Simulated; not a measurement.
# CaF3: structure types compared, part 2 of 4

2 trial structures of CaF3 are relaxed, then compared.

DFT r2SCAN, scalar-relativistic, plane waves, PAW. The steps go on from the part before.

### Step 3. Relaxing cell and atoms (candidate A)

The input, input.yaml:

```yaml
crystal:
  lattice:
    - [2.4710824346, -4.2800409793, 0.0]
    - [2.4710824346, 4.2800409793, 0.0]
    - [0.0, 0.0, 4.507303]
  atoms:
    - { symbol: Ca, position: [0.666666, 0.333334, 0.75] }
    - { symbol: Ca, position: [0.333334, 0.666666, 0.25] }
    - { symbol: F, position: [0.35268, 0.17634, 0.25], spin: 0.38 }
    - { symbol: F, position: [0.823659, 0.176341, 0.25], spin: 0.38 }
    - { symbol: F, position: [0.82366, 0.64732, 0.25], spin: 0.38 }
    - { symbol: F, position: [0.64732, 0.82366, 0.75], spin: 0.38 }
    - { symbol: F, position: [0.176341, 0.823659, 0.75], spin: 0.38 }
    - { symbol: F, position: [0.17634, 0.35268, 0.75], spin: 0.38 }
basis:
  ecutwfc: 500
kpoints:
  mp_grid: { grid: [12, 12, 8] }
hamiltonian:
  xc: r2scan
scf:
  occupations: { method: gaussian, width: 0.1 }
output:
  forces: true
  stress: true
  eigenvalues: true
  populations: true
magnetization:
  spin_polarized: true
relax:
  adjacent_minimum: "off"
  f_tol: 0.01
  max_steps: 80
  cell: { stress_tol: 0.05 }
```

On the command line:

```sh
$ dft run input.yaml --threads 1 --pin off --max-ram 3072MiB --backend cpu --events-out ev --progress --plain --runs-dir out
```

The program printed:

```text
Warning: the atoms were moved onto the symmetric positions of the space group found under crystal.symmetry.tolerance 1.0e-5 (fractional; no operation is sought that the atoms, as they stand in a round, miss by more than twice it, and no atom is moved by as much as it), and the run uses the moved positions. Before a round's move an operation carried an atom to 9.88e-6 Å from where it should land, the largest such distance. Atom 0 (counting from 0) moved farthest, by 5.71e-6 Å; the longest move in fractions of the cell, of whichever atom, is 0.09 of the tolerance, in 1 round. To run the atoms as typed, lower crystal.symmetry.tolerance until the operations that they miss are no longer found, or set crystal.symmetry.detect: false (a key that needs symmetry detection or time reversal refuses this as the deck is read). The positions used, in the order of the run's atom list: position: [0.6666666666666666, 0.3333333333333333, 0.75]; position: [0.3333333333333333, 0.6666666666666666, 0.25]; position: [0.35268066666666664, 0.17634033333333332, 0.25]; position: [0.8236596666666667, 0.17634033333333332, 0.25]; position: [0.8236596666666667, 0.6473193333333334, 0.25]; position: [0.6473193333333334, 0.8236596666666667, 0.75]; position: [0.17634033333333332, 0.8236596666666667, 0.75]; position: [0.17634033333333332, 0.35268066666666664, 0.75]; The lattice was moved too: crystal.lattice keeps the space group found at crystal.symmetry.tolerance 1.0e-5 only nearly: the operation that it misses by the most changes a squared length by the fraction 2.64e-7. The run uses the lattice that is a stretch of the typed one, with no rotation, onto the one that keeps every operation to a double's rounding (on a very oblique basis the stretch itself rounds by more); the deck's lattice vector that moved farthest moved by 3.77e-7 Å. To run the lattice as typed, set crystal.symmetry.tolerance under 2.64e-7, the least fraction by which an operation that the lattice misses changes a squared length (the same key also sets how far an atom may lie from its image, so lowering it can lose operations that the atoms keep only within it), or set crystal.symmetry.detect: false, as for the atoms. crystal.lattice made exact, in Å and degrees: [[2.471082623070749, -4.280040652859111, 0.0], [2.471082623070749, 4.280040652859111, 0.0], [0.0, 0.0, 4.507303]]. Pasted over the deck's crystal.lattice, beside positions in fractional coordinates, it runs the same cell (given as lengths and angles, that cell in the form's own orientation, a rigid turn of the misfit's size from the one run here, for which a checkpoint.post_process_only pass over this run's state can be refused: where this run relaxes nothing, give such a pass this deck's own crystal.lattice, as typed; behind a relaxation, as crystal.lattice, the state's own cell, identity.cell in its checkpoint.json), and a matrix so pasted ends this notice, except on a very skew basis of the lattice, where the rounding of the pasted numbers themselves can read as a misfit: the cell is then moved again, and that move is told again. The lattice as run is in this notice's lattice.as_run_ang field (Run.prep()["deck_notices"] in Python, the deck_notice line of an events file, deck_notices of dft run --dry-run=json, or deck_notices in record.json in the deck's checkpoint.write directory).
Warning: RAYON_NUM_THREADS=1 ignored (pool sized by the plan → 1); use --threads N
Engine: dft, x86_64-unknown-linux-gnu
Pseudopotentials: kind: paw
Pseudopotential: Ca, paw, valence charge 10, recommended cutoff 500 eV (meta_gga), Ca.paw
Pseudopotential: F, paw, valence charge 7, recommended cutoff 500 eV (meta_gga), F.paw
Functional definition: r2SCAN
  parameter k0 = 0.174
  parameter k1 = 0.065
  parameter a1 = 4.9479
  exchange = r2scan_x(k0 = k0, k1 = k1, a1 = a1)
  correlation = r2scan_c
Crystal: 8 atoms, lattice volume = 95.341 Å³
Basis set: ecut = 500 eV, 2423 PW (Γ), exchange–correlation on 160×160×144 points (64 copies of the dense FFT grid, shifted against one another)
Bands: 41, of which v1, the nominal top of the filled ones, is band 31 counted from 1 (30 counted from 0)
Symmetry: 24 space group operations
Space group: P63/mmc (ITA 194), of the structure as read, at distance tolerance 4.6e-5 Å
Magnetic group: BNS 194.263 (UNI 1493), of the structure as read, at distance tolerance 4.6e-5 Å
k-points: 95 of 1152
Non-local potential: Ca, projectors of the file, l = 0: 3, l = 1: 2, l = 2: 2
Non-local potential: F, projectors of the file, l = 0: 2, l = 1: 2, l = 2: 1
PAW form: soft (Blöchl's): semilocal exchange-correlation on the pseudo side does not see the compensation charge
PAW frozen core: Ca, regenerated for the run's functional (the file was generated under x = pbe(κ = 0.804, μ = 0.2195149727645171), c = pbe(β = 0.06672455060314922))
PAW frozen core: F, regenerated for the run's functional (the file was generated under x = pbe(κ = 0.804, μ = 0.2195149727645171), c = pbe(β = 0.06672455060314922))
PAW one-centre angular grid: Ca, 302 points (default); XC on 160 Gauss nodes
PAW one-centre angular grid: F, 302 points (default); XC on 160 Gauss nodes
Initial density: superposition of atomic densities (chi_scale 0.1, normalization cell, long waves kept (reshape's long-wave potential 0.03 eV rms))
Starting moments: Σ|m| = 2.28 μB on 6 of 8 sites
Initial wavefunctions: pseudopotential atomic-orbital guess
Functional: x = r2scan, c = r2scan; τ floored in thin density (d = 2e-4 eV/Å³)
SCF iter   1: F=—  HF=-8514.113042 eV  |F-HF|=—  |Δ(HF+E_count)|=         —  Δρ=8.03e-2 (↑6.45e-2 ↓8.03e-2)  dr2=2.04e1  dr2_τ=1.10e-1  dr2_m=4.70e-1  M=2.000 μB ∫|m|=2.354 μB  β_m=1.00  ethr=3.10e-3  ⟨swp⟩=9.6  Hψ=40917  notcnv=0
preconditioner: auto → Kerker (q_TF=auto, 2.539 Å⁻¹)  [metal: Δε(μ)=0.011 eV  Ē_g=14.851 eV  σ=0.100 eV  W_gap=0.06  n_scr=20 (ndim 8)  ℏωp=29.0 eV  f_vac=0.000  D(μ)=3.82/eV (n_scr^D=26)]
spin=Collinear: Kerker preconditioning applied to the charge; magnetization (m = ρ↑ − ρ↓) channel mixes plain (no charge-response kernel on spin).
SCF iter   2: F=—  HF=-8510.497220 eV  |F-HF|=—  |Δ(HF+E_count)|=    3.62e0  Δρ=3.71e-2 (↑3.45e-2 ↓3.71e-2)  dr2=7.03e0  dr2_τ=4.73e-2  dr2_m=1.28e-2  M=2.000 μB ∫|m|=2.306 μB  β_m=0.30  ethr=3.10e-3  ⟨swp⟩=3.0  Hψ=16287  notcnv=0  defer=714  κ⁻¹=1.0e0(r=1)
SCF iter   3: F=—  HF=-8508.583138 eV  |F-HF|=—  |Δ(HF+E_count)|=    1.91e0  Δρ=1.86e-2 (↑1.78e-2 ↓1.86e-2)  dr2=1.94e0  dr2_τ=1.63e-2  dr2_m=1.21e-2  M=2.000 μB ∫|m|=2.248 μB  β_m=0.30  ethr=3.10e-3  ⟨swp⟩=4.3  Hψ=16208  notcnv=0  defer=714  κ⁻¹=1.1e-2(r=2)
SCF iter   4: F=—  HF=-8507.845859 eV  |F-HF|=—  |Δ(HF+E_count)|=   7.37e-1  Δρ=1.56e-2 (↑1.56e-2 ↓1.34e-2)  dr2=4.65e-1  dr2_τ=2.13e-2  dr2_m=1.06e-2  M=2.000 μB ∫|m|=2.210 μB  β_m=0.30  ethr=3.10e-3  ⟨swp⟩=4.0  Hψ=17623  notcnv=0  defer=749  κ⁻¹=1.1e-3(r=3)
SCF iter   5: F=—  HF=-8507.916876 eV  |F-HF|=—  |Δ(HF+E_count)|=   7.10e-2  Δρ=8.38e-3 (↑7.72e-3 ↓8.38e-3)  dr2=2.63e-1  dr2_τ=3.97e-3  dr2_m=5.18e-3  M=2.000 μB ∫|m|=2.220 μB  β_m=1.00  ethr=7.50e-4  ⟨swp⟩=3.9  Hψ=15397  notcnv=0  defer=746  κ⁻¹=1.1e-4(r=4)
SCF iter   6: F=—  HF=-8507.841671 eV  |F-HF|=—  |Δ(HF+E_count)|=   7.52e-2  Δρ=1.89e-3 (↑1.89e-3 ↓1.88e-3)  dr2=1.28e-2  dr2_τ=8.93e-4  dr2_m=1.98e-4  M=2.000 μB ∫|m|=2.210 μB  β_m=0.30  ethr=4.24e-4  ⟨swp⟩=3.2  Hψ=13422  notcnv=0  defer=748  κ⁻¹=4.5e-6(r=5)
SCF iter   7: F=—  HF=-8507.859739 eV  |F-HF|=—  |Δ(HF+E_count)|=   1.81e-2  Δρ=1.96e-3 (↑1.96e-3 ↓1.79e-3)  dr2=1.49e-2  dr2_τ=1.59e-4  dr2_m=1.89e-4  M=2.000 μB ∫|m|=2.207 μB  β_m=1.20  ethr=2.06e-5  ⟨swp⟩=2.1  Hψ=14674  notcnv=0  defer=745
Mixer restart at iter 7: flushing history
spin-set hold released at iteration 7 (site moments contracting): the magnetisation degrees of freedom join the quasi-Newton model from the next iteration; the mixer history was flushed
SCF iter   8: F=—  HF=-8507.861835 eV  |F-HF|=—  |Δ(HF+E_count)|=   2.10e-3  Δρ=1.33e-3 (↑1.33e-3 ↓1.30e-3)  dr2=9.02e-3  dr2_τ=7.66e-5  dr2_m=3.16e-6  M=2.000 μB ∫|m|=2.207 μB  β_m=1.20  ethr=2.06e-5  ⟨swp⟩=1.1  Hψ=7281  notcnv=0  defer=745  κ⁻¹=1.0e0(r=1)
SCF iter   9: F=—  HF=-8507.866011 eV  |F-HF|=—  |Δ(HF+E_count)|=   4.18e-3  Δρ=7.46e-4 (↑7.46e-4 ↓7.46e-4)  dr2=2.37e-3  dr2_τ=2.93e-5  dr2_m=3.92e-6  M=2.000 μB ∫|m|=2.207 μB  β_m=1.20  ethr=1.46e-5  ⟨swp⟩=2.5  Hψ=12901  notcnv=0  defer=745  κ⁻¹=5.5e-2(r=2)
SCF iter  10: F=—  HF=-8507.865935 eV  |F-HF|=—  |Δ(HF+E_count)|=   7.66e-5  Δρ=4.51e-4 (↑4.28e-4 ↓4.51e-4)  dr2=5.77e-4  dr2_τ=1.35e-5  dr2_m=2.14e-6  M=2.000 μB ∫|m|=2.207 μB  β_m=1.20  ethr=3.82e-6  ⟨swp⟩=2.2  Hψ=12067  notcnv=0  defer=745  κ⁻¹=3.1e-2(r=3)
SCF iter  11: F=—  HF=-8507.865682 eV  |F-HF|=—  |Δ(HF+E_count)|=   2.52e-4  Δρ=1.45e-4 (↑1.45e-4 ↓1.31e-4)  dr2=5.50e-5  dr2_τ=2.18e-6  dr2_m=3.88e-7  M=2.000 μB ∫|m|=2.207 μB  β_m=1.20  ethr=9.31e-7  ⟨swp⟩=2.0  Hψ=12181  notcnv=0  defer=745  κ⁻¹=3.6e-3(r=4)
SCF iter  12: F=—  HF=-8507.865818 eV  |F-HF|=—  |Δ(HF+E_count)|=   1.36e-4  Δρ=1.03e-4 (↑1.03e-4 ↓1.03e-4)  dr2=3.30e-5  dr2_τ=1.13e-6  dr2_m=2.40e-7  M=2.000 μB ∫|m|=2.207 μB  β_m=1.20  ethr=8.87e-8  ⟨swp⟩=1.6  Hψ=8268  notcnv=0  defer=745  κ⁻¹=7.3e-4(r=5)
SCF iter  13: F=—  HF=-8507.865950 eV  |F-HF|=—  |Δ(HF+E_count)|=   1.32e-4  Δρ=3.68e-5 (↑3.68e-5 ↓3.54e-5)  dr2=6.12e-6  dr2_τ=7.87e-8  dr2_m=2.23e-8  M=2.000 μB ∫|m|=2.208 μB  β_m=1.20  ethr=5.32e-8  ⟨swp⟩=2.0  Hψ=13108  notcnv=0  defer=745  κ⁻¹=6.2e-5(r=6)
SCF iter  14: F=—  HF=-8507.865945 eV  |F-HF|=—  |Δ(HF+E_count)|=   4.61e-6  Δρ=2.95e-5 (↑2.95e-5 ↓2.72e-5)  dr2=3.40e-6  dr2_τ=4.84e-8  dr2_m=1.35e-8  M=2.000 μB ∫|m|=2.208 μB  β_m=1.20  ethr=9.87e-9  ⟨swp⟩=1.7  Hψ=7631  notcnv=0  defer=745  κ⁻¹=5.6e-5(r=7)
SCF iter  15: F=—  HF=-8507.865954 eV  |F-HF|=—  |Δ(HF+E_count)|=   8.17e-6  Δρ=1.35e-5 (↑1.25e-5 ↓1.35e-5)  dr2=4.36e-7  dr2_τ=1.70e-8  dr2_m=1.69e-8  M=2.000 μB ∫|m|=2.208 μB  β_m=1.20  ethr=5.49e-9  ⟨swp⟩=2.0  Hψ=12582  notcnv=0  defer=745  κ⁻¹=1.4e-5(r=8)
SCF iter  16: F=—  HF=-8507.865954 eV  |F-HF|=—  |Δ(HF+E_count)|=   1.23e-7  Δρ=1.12e-5 (↑1.08e-5 ↓1.12e-5)  dr2=2.22e-7  dr2_τ=1.01e-8  dr2_m=1.41e-9  M=2.000 μB ∫|m|=2.208 μB  β_m=1.20  ethr=7.03e-10  ⟨swp⟩=2.0  Hψ=11988  notcnv=0  defer=745  κ⁻¹=6.9e-6(r=8)
SCF iter  17: F=-8507.865954 eV  HF=-8507.865954 eV  |F-HF|=9.68e-9  |Δ(HF+E_count)|=   9.63e-9  Δρ=4.05e-6 (↑4.05e-6 ↓3.71e-6)  dr2=3.68e-8  dr2_τ=9.21e-10  dr2_m=1.34e-9  M=2.000 μB ∫|m|=2.208 μB  ethr=1.61e-10  ⟨swp⟩=8.3  Hψ=39520  notcnv=0
SCF 1 converged in 17 iterations: F = -8507.865954 eV  dr2 = 3.68e-8
relax step   1: F+E_penalty+E_count = -8507.86595367 eV  Δ(F+E_penalty+E_count) = +0.000e0 eV  max|allowed force component| = 1.094e-2 eV/Å  Δτ_max = 0.0000 Å  P = -3.873 GPa  Ω = 95.341 Å³  (17 SCF iters, dr2 threshold 1.00e-7 eV, accepted)
[... from here on, the SCF cycles and remarks between the steps are left out ...]
relax step   2: F+E_penalty+E_count = -8507.92962974 eV  Δ(F+E_penalty+E_count) = -6.368e-2 eV  max|allowed force component| = 6.599e-2 eV/Å  Δτ_max = 0.0131 Å  P = -0.079 GPa  Ω = 90.376 Å³  energy of the carried Pulay correction = +4.036e-3 eV  (11 SCF iters, dr2 threshold 8.00e-7 eV, accepted)
relax step   3: F+E_penalty+E_count = -8507.93113942 eV  Δ(F+E_penalty+E_count) = -1.510e-3 eV  max|allowed force component| = 1.744e-2 eV/Å  Δτ_max = 0.0057 Å  P = +0.022 GPa  Ω = 90.486 Å³  energy of the carried Pulay correction = +3.943e-3 eV  (8 SCF iters, dr2 threshold 6.22e-7 eV, accepted)
relax step   4: F+E_penalty+E_count = -8507.93125014 eV  Δ(F+E_penalty+E_count) = -1.107e-4 eV  max|allowed force component| = 4.296e-3 eV/Å  Δτ_max = 0.0014 Å  P = -0.001 GPa  Ω = 90.485 Å³  energy of the carried Pulay correction = +3.944e-3 eV  (7 SCF iters, dr2 threshold 1.90e-8 eV, accepted)
relax step   5: F+E_penalty+E_count = -8507.93128932 eV  Δ(F+E_penalty+E_count) = -3.917e-5 eV  max|allowed force component| = 1.456e-4 eV/Å  Δτ_max = 0.0009 Å  P = -0.000 GPa  Ω = 90.486 Å³  energy of the carried Pulay correction = +3.943e-3 eV  (8 SCF iters, dr2 threshold 9.15e-9 eV, accepted)
relax step   6: F+E_penalty+E_count = -8507.92665140 eV  Δ(F+E_penalty+E_count) = +4.638e-3 eV  max|allowed force component| = 1.255e-3 eV/Å  Δτ_max = 0.0000 Å  P = +0.046 GPa  Ω = 90.486 Å³  stress off target by 6.06e-2 GPa  SCF on the basis re-selected at this cell (its energy is not comparable with the rows above)  (8 SCF iters)
relax step   7: F+E_penalty+E_count = -8507.92661958 eV  Δ(F+E_penalty+E_count) = +3.182e-5 eV  max|allowed force component| = 5.288e-5 eV/Å  Δτ_max = 0.0001 Å  P = +0.003 GPa  Ω = 90.527 Å³  energy of the carried Pulay correction = -4.108e-5 eV  (7 SCF iters, dr2 threshold 9.17e-9 eV, accepted)
relax step   8: F+E_penalty+E_count = -8507.92665575 eV  Δ(F+E_penalty+E_count) = -3.617e-5 eV  max|allowed force component| = 4.936e-5 eV/Å  Δτ_max = 0.0000 Å  P = +0.003 GPa  Ω = 90.527 Å³  stress off target by 2.65e-3 GPa  SCF on the basis re-selected at this cell (its energy is not comparable with the rows above)  (6 SCF iters)
basis re-selected at this cell: Δ(F+E_penalty+E_count) = -3.617e-5 eV, ΔP = -0.001 GPa vs the last step (what re-selecting the basis moved, of the pressure what is left beyond the Pulay correction that the steps carried, after the strain that the cell walked since its last selection, with what the two solves' SCF thresholds leave and, on support functions, any second-order correction that the steps lacked; it is no measure of the basis error at this ecutwfc). This SCF's stress stands 2.65e-3 GPa from its target on what of the cell is left free (relax.cell.stress_tol is 5.00e-2 GPa) and its largest allowed force component is 4.94e-5 eV/Å (relax.f_tol is 1.00e-2 eV/Å): within both
SCF converged after 6 iterations
Stability not checked: this state was not tested for a lower state beside it, because the mixer in use, unlike msr1, does not test its closes by its own steps (another_mixer; see scf.mixing.algorithm and scf.lower_state_search)
Magnetization: 2.0000 μB (32.0000 up, 30.0000 down)
Absolute magnetization: 2.2029 μB (∫|ρ↑−ρ↓|, with the PAW one-centre terms)
Spin contamination: 0.0086 ħ² per cell (⟨S²⟩ above its minimum at these occupations)
Per-site moments (μB) at R_I (Å): [(-0.008846081772918526, 1.0027217378600135), (-0.008846081772918606, 1.0027217378600133), (0.3456044730254534, 0.9508023965357728), (0.3456044730254526, 0.9508023965357731), (0.34560447302545316, 0.9508023965357728), (0.34560447302545305, 0.950802396535773), (0.34560447302545294, 0.9508023965357731), (0.3456044730254532, 0.950802396535773)]
Free energy (F): -8507.926656 eV
Harris-Foulkes:  -8507.926656 eV  (|F-HF|=1.82e-11)
Internal energy: -8507.906246 eV  (E = F + TS)
E sigma→0 (E₀):  -8507.916451 eV
Entropy (-TS):   -0.020410 eV (-2.551 meV/atom)
Fermi energy:    4.379122 eV
--- Per-component energies (eV) ---
  E_band       = -462.485111
  E_kinetic    = 1796.249506
  E_local      = -4109.217497  (includes V_loc(G=0)·N_el)
  E_nonlocal   = 564.189430
  E_hartree    = 1415.001572
  E_xc         = -748.333531
  E_vxc        = -1083.636001  (∫ρ·V_xc dr)
  E_paw        = -2942.388613  (= ΣΔE_a)
  E_vpaw       = -534.323281  (= ΣTr[D̂ρ^β])
  E_aug_tail   = 0.005969  (compensation charges beyond the density's cutoff)
  E_vtau       = 74.243587  (kinetic-family band-sum trace: ∫τ·v_τ [+ j·A + Jᵃ·Aᵃ] dr)
  E_ewald      = -4482.783401
  E_core_change = -0.629680  (= ΣΔE_core)
  E_smearing   = -0.020410  (= −TS)
  E_closure    = -0.000000  (closes the sum)
  Σ components = -8507.926656   (vs F -8507.926656, Δ=0.00e0)
--- Forces (eV/Å), atoms counted from 1 ---
  atom   1  Ca    -0.00000000     0.00000000    -0.00000000
  atom   2  Ca     0.00000000    -0.00000000     0.00000000
  atom   3  F      0.00004275    -0.00002468     0.00000000
  atom   4  F     -0.00000000     0.00004936    -0.00000000
  atom   5  F     -0.00004275    -0.00002468     0.00000000
  atom   6  F     -0.00004275     0.00002468    -0.00000000
  atom   7  F      0.00000000    -0.00004936     0.00000000
  atom   8  F      0.00004275     0.00002468    -0.00000000
  max |Σ_I F_I| component: 3.18e-18 eV/Å
--- Stress (GPa, compression-positive) ---
        0.002627       0.000000      -0.000000
        0.000000       0.002627       0.000000
       -0.000000       0.000000       0.002654
  P = ⅓ Tr σ = 0.0026 GPa (0.026 kbar)
--- Band table (eV; the first three rows and the last of 190) ---
  k-point 0 ↑: bands = ["-34.5110", "-34.4537", "-19.0266", "-18.4760", "-17.9568", "-17.9568", "-17.7133", "-17.7133", "-14.7594", "-14.6540", "-14.6540", "-14.5620", "-14.5326", "-14.5326", "-0.9657", "-0.3431", "0.2662", "0.7342", "0.7342", "0.9622", "0.9622", "1.5864", "1.5864", "2.4776", "2.4776", "2.4881", "2.6752", "3.0569", "3.0569", "3.0887", "3.1196", "3.1196", "12.5319", "12.5319", "13.1657", "13.1657", "13.1787", "13.5218", "13.5218", "13.5699", "13.9910"]
[... 3 lines left out ...]
--- Relaxed structure (6 steps of the walk, 6 accepted, 2 SCFs on fresh bases) ---
  F+E_penalty+E_count = -8507.92665575 eV   max|allowed force component| = 4.936e-5 eV/Å   (the final SCF, on the basis selected at the relaxed cell)
  cell:  # Å, volume = 90.5266 Å³
    - [2.4297725156583336, -4.20848944795468, 1.2829210461981225e-33]
    - [2.4297725156583336, 4.20848944795468, -7.620417208796819e-34]
    - [4.7504703479487126e-34, -1.0767732788683748e-33, 4.426435966698209]
  atoms:
    - { symbol: Ca, position: [0.6666666666666666, 0.33333333333333337, 0.7499999999999999] }
    - { symbol: Ca, position: [0.33333333333333337, 0.6666666666666666, 0.24999999999999997] }
    - { symbol: F, position: [0.35045386733404155, 0.17522693366702075, 0.24999999999999997] }
    - { symbol: F, position: [0.8247730663329793, 0.17522693366702075, 0.24999999999999997] }
    - { symbol: F, position: [0.8247730663329791, 0.6495461326659582, 0.24999999999999997] }
    - { symbol: F, position: [0.6495461326659583, 0.8247730663329792, 0.7499999999999999] }
    - { symbol: F, position: [0.17522693366702075, 0.8247730663329793, 0.7499999999999999] }
    - { symbol: F, position: [0.17522693366702075, 0.35045386733404155, 0.7499999999999999] }
--- Löwdin populations: 8 sites ---
  site symbol       q [e]    m [muB]
     0     Ca      8.2580    -0.0096
     1     Ca      8.2580    -0.0096
     2      F      7.5241     0.3437
     3      F      7.5241     0.3437
     4      F      7.5241     0.3437
     5      F      7.5241     0.3437
     6      F      7.5241     0.3437
     7      F      7.5241     0.3437
  spilling = 0.005479 (of n_electrons = 62.000000)
```

It took 5.6 min on 1 thread of Intel Xeon 6975P-C (Granite Rapids), shared host; peak memory 1.1 GiB.

Step by step:

| step | energy from step 1 (eV/cell) | largest force component (eV/Å) | pressure (GPa) | volume (Å³) |
| --- | --- | --- | --- | --- |
| 1 | 0.0000 | 0.0109 | -3.87 | 95.34 |
| 2 | -0.0637 | 0.0660 | -0.08 | 90.38 |
| 3 | -0.0652 | 0.0174 | 0.02 | 90.49 |
| 4 | -0.0653 | 0.0043 | 0.00 | 90.49 |
| 5 | -0.0653 | 0.0001 | 0.00 | 90.49 |
| 6 | -0.0607 | 0.0013 | 0.05 | 90.49 |
| 7 | -0.0607 | 0.0001 | 0.00 | 90.53 |
| 8 | -0.0607 | 0.0000 | 0.00 | 90.53 |

Step 1 is the start. Steps 6, 8 each repeat the geometry before them on a plane-wave basis chosen anew, so the energy can jump there without any move.

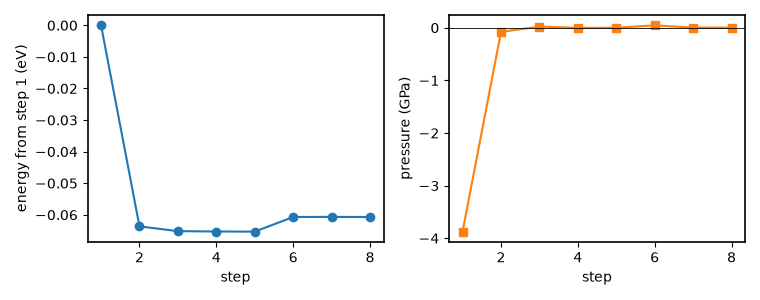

Energy and pressure along the relaxation.

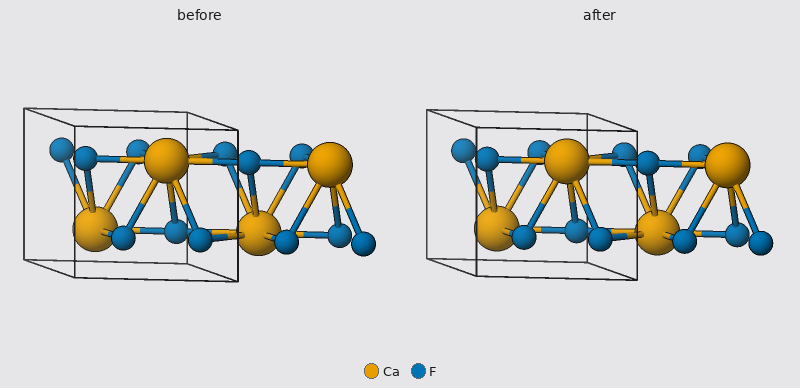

The structure before (left) and after (right) the relaxation, drawn at the same scale.

|  | before | after | change |
| --- | --- | --- | --- |
| a (Å) | 4.942 | 4.860 | -1.7 % |
| b (Å) | 4.942 | 4.860 | -1.7 % |
| c (Å) | 4.507 | 4.426 | -1.8 % |
| volume (Å³/atom) | 11.92 | 11.32 | -5.1 % |
| shortest distance (Å) | 2.328 | 2.305 | -1.0 % |
| space group (0.01 Å) | P6_3/mmc | P6_3/mmc | same |

The run keeps the 24 symmetry operations of the start, so it could not have lowered the symmetry.

Per atom:

```
atom  moment in the atom's sphere (μB)  Löwdin electrons
 Ca1                             -0.01              8.26
 Ca2                             -0.01              8.26
  F3                              0.35              7.52
  F4                              0.35              7.52
  F5                              0.35              7.52
  F6                              0.35              7.52
  F7                              0.35              7.52
  F8                              0.35              7.52
```

The Löwdin counts miss 0.34 of the 62 electrons, which the atomic orbitals do not span, so they are no charges.

[end of part 2 of 4]
